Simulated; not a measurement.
## Geometry relaxation, with input and output: TiSi2 (part 1 of 2)

System: TiSi2 (Cmcm, 12 atoms in the cell).
Method: DFT PBE, scalar-relativistic, plane waves, PAW, no spin polarisation.

The structure derives from a Materials Project entry. It belongs to a series of runs on one base structure; here: uniaxial strain along c, a, b and atoms relaxed: -2.0 %. Figures and captions count atoms from 1; the log counts them from 0 in places.

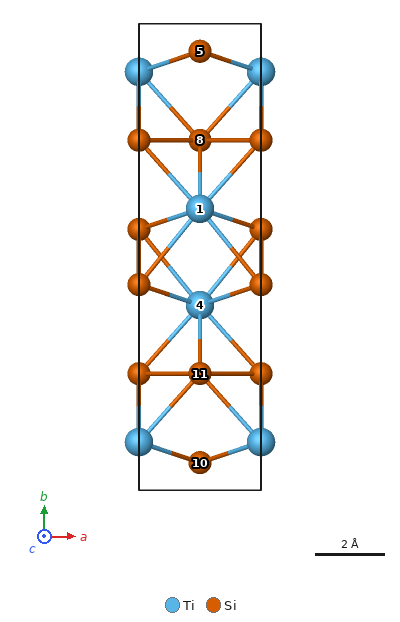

Fig. 1: The structure as given in the input (ball-and-stick view of the cell of the calculation, along the c axis; atoms are numbered from 1 in the order of the input). An atom can appear more than once, as a periodic image.

### The input
```yaml
crystal:
  lattice:
    - [3.5653458943, 0.0, 0.0]
    - [0.0, 13.6284891813, 0.0]
    - [0.0, 0.0, 3.507637697]
  atoms:
    - { symbol: Ti, position: [0.5, 0.6031810519, 0.75] }
    - { symbol: Ti, position: [0.0, 0.8968189481, 0.25] }
    - { symbol: Ti, position: [0.0, 0.1031810519, 0.75] }
    - { symbol: Ti, position: [0.5, 0.3968189481, 0.25] }
    - { symbol: Si, position: [0.5, 0.9408524756, 0.75] }
    - { symbol: Si, position: [0.0, 0.5591475244, 0.25] }
    - { symbol: Si, position: [0.0, 0.7501718638, 0.75] }
    - { symbol: Si, position: [0.5, 0.7498281362, 0.25] }
    - { symbol: Si, position: [0.0, 0.4408524756, 0.75] }
    - { symbol: Si, position: [0.5, 0.0591475244, 0.25] }
    - { symbol: Si, position: [0.5, 0.2501718638, 0.75] }
    - { symbol: Si, position: [0.0, 0.2498281362, 0.25] }
basis:
  ecutwfc: 420
kpoints:
  mp_grid: { grid: [10, 4, 10] }
hamiltonian:
  xc: pbe
scf:
  occupations: { method: gaussian, width: 0.1 }
output:
  forces: true
  stress: true
  eigenvalues: true
relax:
  adjacent_minimum: "off"
  f_tol: 0.008
  max_steps: 40
  cell: { stress_tol: 0.015, fix: [c, angles] }
```

Machine: 1 thread of AMD EPYC (Zen 3), 189 GiB of memory available, shared host.

Command:
```bash
dft run input.yaml --threads 1 --pin off --max-ram 2560MiB --backend cpu --events-out ev --progress --plain --runs-dir out
```

### Output
```
Engine: dft, x86_64-unknown-linux-gnu
Pseudopotentials: kind: paw
Pseudopotential: Ti, paw, valence charge 12, recommended cutoff 420 eV (normal), Ti.paw
Pseudopotential: Si, paw, valence charge 4, recommended cutoff 420 eV (normal), Si.paw
Functional definition: PBE
  parameter kappa = 0.804
  parameter beta = 0.06672455060314922
  exchange = pbe_x(kappa = kappa, mu = beta*pi^2/3)
  correlation = pbe_c(beta = beta)
Crystal: 12 atoms, lattice volume = 170.437 Å³
Basis set: ecut = 420 eV, 3341 PW (Γ), exchange–correlation on 48×192×48 points (8 copies of the dense FFT grid, shifted against one another)
Bands: 52, of which v1, the nominal top of the filled ones, is band 40 counted from 1 (39 counted from 0)
Symmetry: 16 space group operations
Space group: Cmcm (ITA 63), of the structure as read, at distance tolerance 5.5e-5 Å
k-points: 108 of 400
Non-local potential: Ti, projectors of the file, l = 0: 3, l = 1: 2, l = 2: 3, l = 3: 1
Non-local potential: Si, projectors of the file, l = 0: 2, l = 1: 2, l = 2: 2
PAW form: soft (Blöchl's): semilocal exchange-correlation on the pseudo side does not see the compensation charge
PAW one-centre angular grid: Ti, 590 points (default); XC on 64 Gauss nodes
PAW one-centre angular grid: Si, 110 points (default); XC on 64 Gauss nodes
Initial density: superposition of atomic densities (neutral atoms: chi_scale 0, normalization atom), corrected by the library's trained network
Initial wavefunctions: pseudopotential atomic-orbital guess
Functional: x = pbe(κ = 0.804, μ = 0.2195149727645171), c = pbe(β = 0.06672455060314922)
SCF iter   1: F=—  HF=-15091.891807 eV  |F-HF|=—  |Δ(HF+E_count)|=         —  Δρ=5.61e-3  dr2=8.37e-2  ethr=1.77e-3  ⟨swp⟩=7.1  Hψ=24952  notcnv=0
preconditioner: auto → Kerker (q_TF=auto, 2.405 Å⁻¹)  [metal: Δε(μ)=0.005 eV  Ē_g=6.409 eV  σ=0.100 eV  W_gap=0.03  n_scr=38 (ndim 8)  ℏωp=19.7 eV  f_vac=0.000  D(μ)=2.78/eV (n_scr^D=6)]
SCF iter   2: F=—  HF=-15091.884062 eV  |F-HF|=—  |Δ(HF+E_count)|=   7.75e-3  Δρ=2.29e-3  dr2=1.41e-2  ethr=1.05e-4  ⟨swp⟩=1.9  Hψ=7033  notcnv=0  defer=15
SCF iter   3: F=—  HF=-15091.883145 eV  |F-HF|=—  |Δ(HF+E_count)|=   9.17e-4  Δρ=6.39e-4  dr2=1.53e-3  ethr=1.76e-5  ⟨swp⟩=1.9  Hψ=5848  notcnv=0  defer=15
SCF iter   4: F=—  HF=-15091.883016 eV  |F-HF|=—  |Δ(HF+E_count)|=   1.29e-4  Δρ=1.32e-4  dr2=6.05e-5  ethr=1.92e-6  ⟨swp⟩=2.0  Hψ=6495  notcnv=0  defer=15
SCF iter   5: F=—  HF=-15091.883276 eV  |F-HF|=—  |Δ(HF+E_count)|=   2.60e-4  Δρ=2.79e-5  dr2=1.78e-6  ethr=7.57e-8  ⟨swp⟩=2.0  Hψ=7135  notcnv=0  defer=15
SCF iter   6: F=—  HF=-15091.883276 eV  |F-HF|=—  |Δ(HF+E_count)|=   4.73e-9  Δρ=6.05e-6  dr2=1.05e-7  ethr=2.22e-9  ⟨swp⟩=2.2  Hψ=7272  notcnv=0  defer=15
SCF iter   7: F=-15091.883276 eV  HF=-15091.883276 eV  |F-HF|=1.44e-9  |Δ(HF+E_count)|=   1.56e-8  Δρ=1.58e-6  dr2=3.10e-9  ethr=1.25e-10  ⟨swp⟩=10.0  Hψ=22265  notcnv=0
SCF 1 converged in 7 iterations: F = -15091.883276 eV  dr2 = 3.10e-9
  greatest PAW one-centre occupation: 0.999 electrons in one spin orbital (limit 2), on the Ti atom at site 3 (counted from 0), in its partial waves of l = 0
relax step   1: F+E_penalty+E_count = -15091.88327614 eV  Δ(F+E_penalty+E_count) = +0.000e0 eV  max|allowed force component| = 6.475e-2 eV/Å  Δτ_max = 0.0000 Å  P = +1.985 GPa  Ω = 170.437 Å³  fix = [c, alpha, beta, gamma]  reactions: c +5.656 GPa  (7 SCF iters, dr2 threshold 1.00e-7 eV, accepted)
Crystal: 12 atoms, lattice volume = 170.489 Å³
Basis set: ecut = 420 eV, 3333 PW (Γ), exchange–correlation on 48×192×48 points (8 copies of the dense FFT grid, shifted against one another)
Initial density: handed on by an earlier stage of this run
Initial wavefunctions: those handed on with the density
iter 1 solved again at ethr=1.60e-6 eV; its pass at ethr=3.10e-3 eV (dr2=1.28e-3 eV) is discarded
SCF iter   1: F=—  HF=-15091.885279 eV  |F-HF|=—  |Δ(HF+E_count)|=         —  Δρ=4.55e-4  dr2=1.43e-3  ethr=1.60e-6  ⟨swp⟩=2.6  Hψ=24816  notcnv=0
preconditioner: auto → Kerker (q_TF=auto, 2.405 Å⁻¹)  [metal: Δε(μ)=0.018 eV  Ē_g=6.442 eV  σ=0.100 eV  W_gap=0.10  n_scr=38 (ndim 8)  ℏωp=19.7 eV  f_vac=0.000  D(μ)=2.74/eV (n_scr^D=6)]
SCF iter   2: F=—  HF=-15091.885129 eV  |F-HF|=—  |Δ(HF+E_count)|=   1.50e-4  Δρ=2.77e-4  dr2=6.13e-4  ethr=1.60e-6  ⟨swp⟩=1.0  Hψ=5616  notcnv=0
SCF iter   3: F=—  HF=-15091.885017 eV  |F-HF|=—  |Δ(HF+E_count)|=   1.12e-4  Δρ=4.23e-5  dr2=7.49e-6  ethr=7.67e-7  ⟨swp⟩=2.0  Hψ=7241  notcnv=0
SCF iter   4: F=—  HF=-15091.885304 eV  |F-HF|=—  |Δ(HF+E_count)|=   2.86e-4  Δρ=1.62e-5  dr2=7.53e-7  ethr=9.36e-9  ⟨swp⟩=2.0  Hψ=7832  notcnv=0
iter 5 did not close the SCF: its close was put off for the readings that it lacked (scf_convergence_deferred on its scf_iter line)
SCF iter   5: F=-15091.885303 eV  HF=-15091.885303 eV  |F-HF|=1.78e-8  |Δ(HF+E_count)|=   9.45e-8  Δρ=4.64e-6  dr2=4.20e-8  ethr=9.41e-10  ⟨swp⟩=2.3  Hψ=7745  notcnv=0
SCF iter   6: F=-15091.885303 eV  HF=-15091.885303 eV  |F-HF|=9.46e-10  |Δ(HF+E_count)|=   9.26e-9  Δρ=8.95e-7  dr2=1.99e-9  ethr=5.24e-11  ⟨swp⟩=2.7  Hψ=16831  notcnv=0
the search or the solves at the SCF's close seem to have found levels that the self-consistency loop had missed (the run counts 1). By its estimate they hold under 1e-12 electrons; where the run keeps them, the occupations were computed again with them
SCF 2 converged in 6 iterations: F = -15091.885303 eV  dr2 = 1.99e-9
relax step   2: F+E_penalty+E_count = -15091.88530344 eV  Δ(F+E_penalty+E_count) = -2.027e-3 eV  max|allowed force component| = 3.403e-2 eV/Å  Δτ_max = 0.0061 Å  P = +1.858 GPa  Ω = 170.489 Å³  energy of the carried Pulay correction = -8.537e-6 eV  fix = [c, alpha, beta, gamma]  reactions: c +5.419 GPa  (6 SCF iters, dr2 threshold 3.63e-7 eV, accepted)
Crystal: 12 atoms, lattice volume = 170.556 Å³
iter 1 solved again at ethr=1.04e-7 eV; its pass at ethr=3.10e-3 eV (dr2=8.33e-5 eV) is discarded
SCF iter   1: F=—  HF=-15091.885387 eV  |F-HF|=—  |Δ(HF+E_count)|=         —  Δρ=1.58e-4  dr2=9.46e-5  ethr=1.04e-7  ⟨swp⟩=3.0  Hψ=24692  notcnv=0
preconditioner: auto → Kerker (q_TF=auto, 2.405 Å⁻¹)  [metal: Δε(μ)=0.020 eV  Ē_g=6.440 eV  σ=0.100 eV  W_gap=0.11  n_scr=38 (ndim 8)  ℏωp=19.7 eV  f_vac=0.000  D(μ)=2.73/eV (n_scr^D=6)]
SCF iter   2: F=—  HF=-15091.885667 eV  |F-HF|=—  |Δ(HF+E_count)|=   2.80e-4  Δρ=9.21e-5  dr2=3.55e-5  ethr=1.04e-7  ⟨swp⟩=1.1  Hψ=5637  notcnv=0
SCF iter   3: F=—  HF=-15091.885659 eV  |F-HF|=—  |Δ(HF+E_count)|=   7.92e-6  Δρ=1.66e-5  dr2=1.40e-6  ethr=4.44e-8  ⟨swp⟩=2.1  Hψ=7217  notcnv=0
iter 4 did not close the SCF: its close was put off for the readings that it lacked (scf_convergence_deferred on its scf_iter line)
SCF iter   4: F=-15091.885659 eV  HF=-15091.885659 eV  |F-HF|=6.42e-8  |Δ(HF+E_count)|=   2.40e-7  Δρ=5.35e-6  dr2=9.16e-8  ethr=1.75e-9  ⟨swp⟩=2.2  Hψ=7358  notcnv=0
iter 5 did not close the SCF: its close was put off for the readings that it lacked (scf_convergence_deferred on its scf_iter line)
SCF iter   5: F=-15091.885659 eV  HF=-15091.885659 eV  |F-HF|=3.29e-9  |Δ(HF+E_count)|=   1.34e-8  Δρ=1.65e-6  dr2=5.08e-9  ethr=1.14e-10  ⟨swp⟩=2.2  Hψ=7810  notcnv=0
SCF iter   6: F=-15091.885659 eV  HF=-15091.885659 eV  |F-HF|=4.00e-11  |Δ(HF+E_count)|=   1.09e-9  Δρ=3.05e-7  dr2=1.51e-10  ethr=6.34e-12  ⟨swp⟩=1.6  Hψ=15539  notcnv=0
SCF 3 converged in 6 iterations: F = -15091.885659 eV  dr2 = 1.51e-10
relax step   3: F+E_penalty+E_count = -15091.88565857 eV  Δ(F+E_penalty+E_count) = -3.551e-4 eV  max|allowed force component| = 1.230e-2 eV/Å  Δτ_max = 0.0019 Å  P = +1.786 GPa  Ω = 170.556 Å³  energy of the carried Pulay correction = -1.935e-5 eV  fix = [c, alpha, beta, gamma]  reactions: c +5.351 GPa  (6 SCF iters, dr2 threshold 1.61e-7 eV, accepted)
Crystal: 12 atoms, lattice volume = 170.551 Å³
iter 1 solved again at ethr=2.99e-8 eV; its pass at ethr=3.10e-3 eV (dr2=2.39e-5 eV) is discarded
SCF iter   1: F=—  HF=-15091.885412 eV  |F-HF|=—  |Δ(HF+E_count)|=         —  Δρ=7.95e-5  dr2=2.62e-5  ethr=2.99e-8  ⟨swp⟩=2.3  Hψ=22080  notcnv=0
preconditioner: auto → Kerker (q_TF=auto, 2.405 Å⁻¹)  [metal: Δε(μ)=0.021 eV  Ē_g=6.440 eV  σ=0.100 eV  W_gap=0.12  n_scr=38 (ndim 8)  ℏωp=19.7 eV  f_vac=0.000  D(μ)=2.73/eV (n_scr^D=6)]
SCF iter   2: F=—  HF=-15091.885703 eV  |F-HF|=—  |Δ(HF+E_count)|=   2.90e-4  Δρ=4.33e-5  dr2=8.61e-6  ethr=2.99e-8  ⟨swp⟩=1.4  Hψ=5765  notcnv=0
SCF iter   3: F=—  HF=-15091.885700 eV  |F-HF|=—  |Δ(HF+E_count)|=   2.36e-6  Δρ=1.09e-5  dr2=6.45e-7  ethr=1.08e-8  ⟨swp⟩=2.3  Hψ=7390  notcnv=0
SCF iter   4: F=—  HF=-15091.885700 eV  |F-HF|=—  |Δ(HF+E_count)|=   1.12e-7  Δρ=2.94e-6  dr2=2.74e-8  ethr=8.06e-10  ⟨swp⟩=2.1  Hψ=7159  notcnv=0
iter 5 did not close the SCF: its close was put off for the readings that it lacked (scf_convergence_deferred on its scf_iter line)
SCF iter   5: F=-15091.885700 eV  HF=-15091.885700 eV  |F-HF|=9.42e-10  |Δ(HF+E_count)|=   4.39e-9  Δρ=8.78e-7  dr2=1.46e-9  ethr=3.42e-11  ⟨swp⟩=2.1  Hψ=7981  notcnv=0
SCF iter   6: F=-15091.885700 eV  HF=-15091.885700 eV  |F-HF|=9.09e-12  |Δ(HF+E_count)|=  2.86e-10  Δρ=1.54e-7  dr2=3.67e-11  ethr=1.82e-12  ⟨swp⟩=1.8  Hψ=16876  notcnv=0
SCF 4 converged in 6 iterations: F = -15091.885700 eV  dr2 = 3.67e-11
relax step   4: F+E_penalty+E_count = -15091.88570015 eV  Δ(F+E_penalty+E_count) = -4.158e-5 eV  max|allowed force component| = 4.066e-4 eV/Å  Δτ_max = 0.0009 Å  P = +1.778 GPa  Ω = 170.551 Å³  energy of the carried Pulay correction = -1.865e-5 eV  fix = [c, alpha, beta, gamma]  reactions: c +5.336 GPa  (6 SCF iters, dr2 threshold 9.46e-9 eV, accepted)
Initial wavefunctions: pseudopotential atomic-orbital guess (no wavefunctions were taken with the density)
iter 1 solved again at ethr=2.03e-7 eV; its pass at ethr=3.10e-3 eV (dr2=1.62e-4 eV) is discarded
SCF iter   1: F=—  HF=-15091.885422 eV  |F-HF|=—  |Δ(HF+E_count)|=         —  Δρ=1.11e-5  dr2=1.65e-8  ethr=2.03e-7  ⟨swp⟩=3.4  Hψ=38258  notcnv=0
eigensolver tolerance schedule: the retry pair's looser diagonalisation over-reported the residual by 9813.80 of it (diagonalisation noise at 1.79 of the residual, at the tolerance the schedule requests for it); recorded, not acted on — ethr = c·dr2/N_el stays at c = 1.0e-1
SCF iter   2: F=—  HF=-15091.885718 eV  |F-HF|=—  |Δ(HF+E_count)|=   2.96e-4  Δρ=5.61e-6  dr2=4.76e-9  ethr=2.06e-11  ⟨swp⟩=3.0  Hψ=12371  notcnv=0
SCF iter   3: F=—  HF=-15091.885718 eV  |F-HF|=—  |Δ(HF+E_count)|=   7.86e-8  Δρ=3.32e-6  dr2=1.33e-9  ethr=5.95e-12  ⟨swp⟩=1.2  Hψ=5644  notcnv=0
SCF iter   4: F=—  HF=-15091.885718 eV  |F-HF|=—  |Δ(HF+E_count)|=   4.28e-8  Δρ=1.61e-7  dr2=1.63e-11  ethr=1.66e-12  ⟨swp⟩=2.2  Hψ=6880  notcnv=0
iter 5 did not close the SCF: its close was put off for the readings that it lacked (scf_convergence_deferred on its scf_iter line)
SCF iter   5: F=-15091.885718 eV  HF=-15091.885718 eV  |F-HF|=0.00e0  |Δ(HF+E_count)|=  6.18e-11  Δρ=3.47e-8  dr2=2.53e-12  ethr=1.00e-12  ⟨swp⟩=1.0  Hψ=5616  notcnv=0
iter 6 did not close the SCF: its close was put off for the readings that it lacked (scf_convergence_deferred on its scf_iter line)
SCF iter   6: F=-15091.885718 eV  HF=-15091.885718 eV  |F-HF|=1.82e-12  |Δ(HF+E_count)|=  1.82e-12  Δρ=9.66e-9  dr2=1.96e-13  ethr=1.00e-12  ⟨swp⟩=1.0  Hψ=5616  notcnv=0
iter 7 did not close the SCF: its close was put off for the readings that it lacked (scf_convergence_deferred on its scf_iter line)
SCF iter   7: F=-15091.885718 eV  HF=-15091.885718 eV  |F-HF|=3.64e-12  |Δ(HF+E_count)|=  1.82e-12  Δρ=2.25e-9  dr2=6.52e-15  ethr=1.00e-12  ⟨swp⟩=1.0  Hψ=5616  notcnv=0
iter 8 did not close the SCF: its close was put off for the readings that it lacked (scf_convergence_deferred on its scf_iter line)
SCF iter   8: F=-15091.885718 eV  HF=-15091.885718 eV  |F-HF|=1.82e-12  |Δ(HF+E_count)|=    0.00e0  Δρ=3.41e-10  dr2=1.20e-16  ethr=1.00e-12  ⟨swp⟩=1.0  Hψ=5616  notcnv=0
SCF iter   9: F=-15091.885718 eV  HF=-15091.885718 eV  |F-HF|=5.46e-12  |Δ(HF+E_count)|=  3.64e-12  Δρ=1.28e-10  dr2=6.33e-17  ethr=1.00e-12  ⟨swp⟩=2.3  Hψ=13039  notcnv=0
SCF 5 converged in 9 iterations: F = -15091.885718 eV  dr2 = 6.33e-17
relax step   5: F+E_penalty+E_count = -15091.88571784 eV  Δ(F+E_penalty+E_count) = -1.769e-5 eV  max|allowed force component| = 4.209e-4 eV/Å  Δτ_max = 0.0000 Å  P = +1.778 GPa  Ω = 170.551 Å³  fix = [c, alpha, beta, gamma]  reactions: c +5.334 GPa  stress off target by 6.49e-4 GPa on what of the cell is left free  SCF on the basis re-selected at this cell (its energy is not comparable with the rows above)  (9 SCF iters)
```

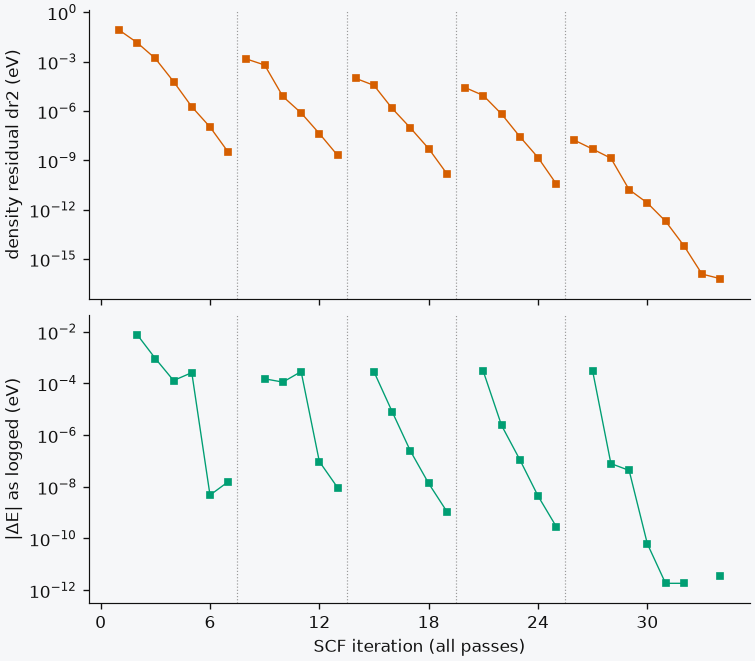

Fig. 2: Convergence of the self-consistent field: density residual dr2 and size of the energy change against the SCF iteration. The dotted lines part the SCF passes of the relaxation: geometry steps, rejected trials and re-solves on a re-selected basis. The 5 passes take 6 to 9 iterations each, 34 in all.

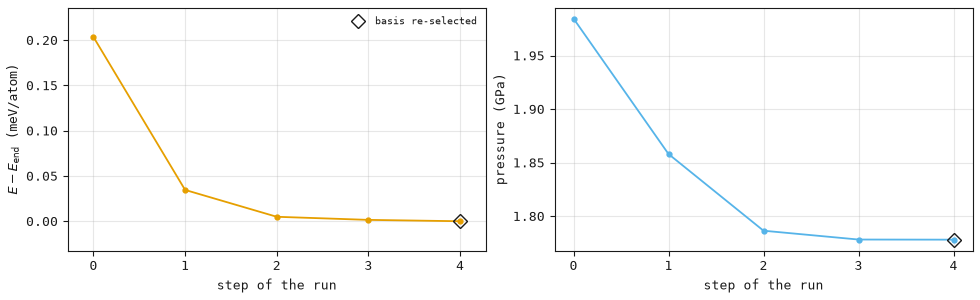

Fig. 3: Progress of the relaxation, step by step (the first geometry is step 0 here and step 1 in the log). The largest moves relative to the cell, 0.009 Å, are those of Si7, Si8, Si11 and Si12. By element the largest moves are Si 0.009 Å, Ti 0.001 Å. Over 3 geometry steps the energy falls by 0.2 meV per atom. Largest force component: 0.065 eV/Å at the start, 0.00042 eV/Å at the end. Pressure: 1.98 GPa at the start and 1.78 GPa at the end. A last SCF at the same geometry on a re-selected plane-wave basis shifts the energy by next to nothing (0.0 meV per atom). (Atoms are counted from 1 in the order of the input.)

Timing: the PBE cell relaxation behind this (12 atoms in its input) took 11 min of wall time on one thread of AMD EPYC (Zen 3). The machine was shared with other jobs. The program was a development build.
